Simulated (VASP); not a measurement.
# YB6: energy above the fitted minimum against volume, fitted and tested on a withheld row

The database entry behind the starting cell differs from later determinations by our own check (about 0.3 % long, ideal inner coordinate), so it need not match the best structure at ambient conditions.

System: YB6, 1 Y and 6 B in the cell, space group Pm-3m. From the study “A VASP study of YB6 (r2SCAN + rVV10): structure first, properties next”.

Method: Birch-Murnaghan fit, r2SCAN with rVV10; plane waves and PAW (VASP 6.6.1). Spin-orbit coupling is left out; it would split some degenerate bands. With an odd electron count and no spin the cell is a metal by construction. Modes at Γ alone can't show that the crystal is stable at other wave vectors. No search among competing phases was made, and a listed structure need not be the one stable at ambient conditions. All values are for a static lattice at zero temperature.

Results; the value marked ? is withheld:

| volume (Å³/atom) | energy above the fitted minimum (eV/atom) |
| --- | --- |
| 9.1709 | 0.02226 |
| 9.366 | 0.00965 |
| 9.5612 | 0.00238 |
| 9.7563 | 0.00000 |
| 9.9514 | 0.00209 |
| 10.146 | ? |
| 10.342 | 0.01815 |

**Question.** Fit the rows given and predict the energy above the fitted minimum at volume = 10.146 Å³/atom.

**Law.** Energy against volume follows the Birch–Murnaghan form, which is a polynomial in the Eulerian strain: third order, a cubic in t = (V/9.7563)^(−2/3) − 1. In symbols, E = c0 + c1 t + c2 t² + c3 t³, with energy above the fitted minimum in eV/atom.

**Fit.** Least squares on 6 rows gives c0 = 3.6841e-6, c1 = 0.0059859, c2 = 12.5315 and c3 = -2.95984.

| volume (Å³/atom) | t | computed | fit | computed − fit |
| --- | --- | --- | --- | --- |
| 9.1709 | 0.042115 | 0.02226 | 0.022261 | -0.000001 |
| 9.366 | 0.027592 | 0.00965 | 0.009647 | 0.000003 |
| 9.5612 | 0.013558 | 0.00238 | 0.002381 | -0.000001 |
| 9.7563 | 0 | 0.00000 | 0.000004 | -0.000004 |
| 9.9514 | -0.013113 | 0.00209 | 0.002087 | 0.000003 |
| 10.342 | -0.038121 | 0.01815 | 0.018150 | 0.000000 |

The slope vanishes at t = -2.39e-4, so the minimum lies at V = 9.7563 × (1 + t)^(−3/2) = 9.76 Å³/atom. There B = V d²E/dV² = (4/9)(1 + t)² (d²E/dt²) / V = 183 GPa.

**Prediction.** At volume = 10.146 Å³/atom, t = -0.025773, so the law predicts 0.008224 eV/atom. The computed value is 0.00825 eV/atom, 0.000026 above the prediction. The row lies between fitted rows, so this is an interpolation. The miss is 11 times the rms residual of the fit, 0.000002.

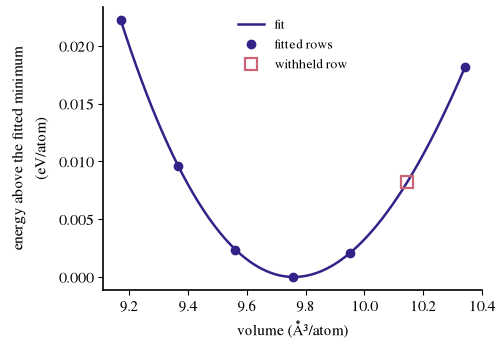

The rows, the fitted law and the withheld row.

Wall times in the study that this comes from, which may hold more runs than are used here (VASP, r2SCAN+rVV10, YB6, 7 atoms, cutoff 420 eV), all on 4 MPI ranks of AMD EPYC 7R43 (Zen 3), shared host:

| run | k-mesh | runs | wall time |
| --- | --- | --- | --- |
| cell relaxation | 7×7×7 | 2 | 51 s to 7 min each |
| SCF | 7×7×7 | 8 | 36 to 91 s each |
| SCF and bands | 7×7×7 | 1 | 2.2 min |
| SCF and DOS | 10×10×10 | 1 | 3.5 min |
| finite displacements | 7×7×7 | 1 | 13 min |

[Hosts, paths, dates, database ids (printed as entryN), source tags and the programs' standing remarks are cut or masked in the printed files.]

[A measured line is paired with the nearest computed mode of its activity, which favours agreement.]

[In band tables of VASP the shares of atoms and orbitals are scaled to a sum of 1 inside the atoms' spheres.]
